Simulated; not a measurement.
# ScCu: phonons at three volumes

ScCu (space group Pm3̄m, No. 221); a = 3.209 Å. Phonons computed with PBEsol in the unnamed code at this volume V and at 0.97 and 1.03 V.

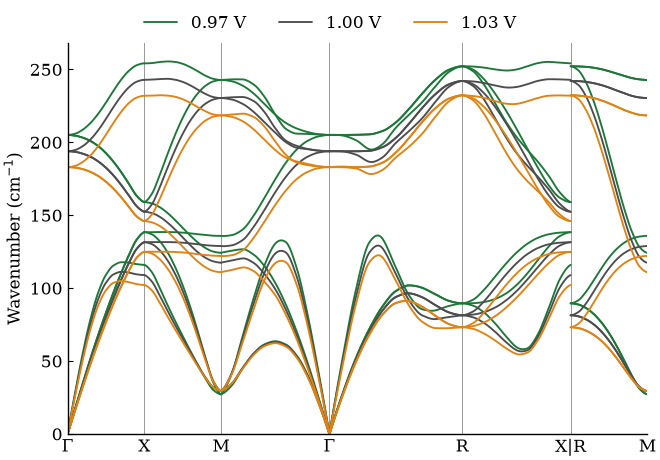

From 97 to 103 % of the volume the highest frequency goes from 256 cm⁻¹ to 232 cm⁻¹. Not every branch softens on expansion: branch 1 between M and Γ, about 10 % of the way from M hardens.

Measured cost of this study's runs, whether or not they are used above (unnamed code, PBEsol, ScCu, 2 atoms, cutoff 420 eV), all on 4 threads of Arm Neoverse V1, shared host:

| run | k-mesh | q-mesh | runs | wall time |
| --- | --- | --- | --- | --- |
| SCF | 6×6×6 | – | 1 | 0.62 s |
| cell relaxation | 14×14×14 | – | 1 | 7.5 s |
| cell relaxation | 16×16×16 | – | 1 | 7.3 s |
| DFPT phonons | 16×16×16 | – | 1 | 27 s |
| DFPT phonons | 16×16×16 | 4×4×4 | 3 | 13 to 14 min each |
| SCF | 16×16×16 | – | 2 | 2.4 to 2.5 s each |
